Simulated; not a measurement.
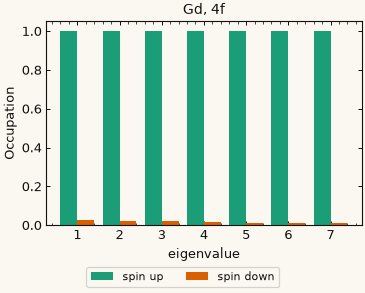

Eigenvalues of the local occupation matrix of the f shell (Löwdin-orthogonalised atomic projectors).

The material is GdSn2, space group P2_1/m, 6 atoms in the cell; a = 4.46 Å, b = 4.35 Å, c = 8.66 Å, α = 90.00°, β = 104.86°, γ = 90.00°.

Method: DFT PBEsol, scalar-relativistic, plane waves, PAW, spin-polarised, 4×4×2 k mesh, Gaussian smearing of 0.1 eV.

How many states of the shell are filled, counting eigenvalues over 0.6?

Counting eigenvalues over 0.6 as filled, Gd has 7 filled f states (f⁷), 7 up and 0 down; the eigenvalues sum to 7.1.

The run may have settled in a state above the lowest, so this need not be the ground state. The k mesh is coarse for this system. Spin-orbit coupling is left out, which matters for Gd. Open shells can settle in several states, and this one need not be the lowest.

The PBEsol single point behind this (6 atoms in its input) took 11 s of wall time on 8 threads of Arm Neoverse N1, with a peak memory of 0.91 GiB. The host was shared with other jobs. The program was a development build.
